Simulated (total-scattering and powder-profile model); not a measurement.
# A simulated diffractometer scan of HgS

HgS (space group Fm3̄m, No. 225), with a = 5.582 Å (computed by DFT). The scan is simulated, not measured: kinematic lines for neutrons of 1.5402 Å (nuclear scattering alone), an instrument's peak width, a microstrain of 0.05 %, a background and counting noise; each point is the mean of two steps.

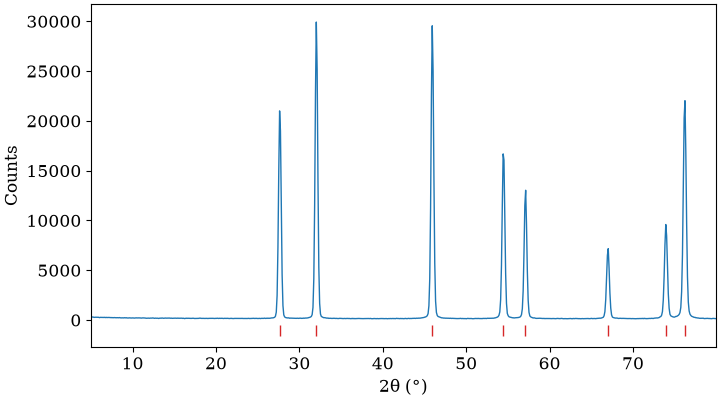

The ticks mark the lines that reach 0.4 % of the strongest; all eight that reach 3 % of the strongest form maxima of their own. The highest peak, at 32.04°, is (200) with d = 2.791 Å.
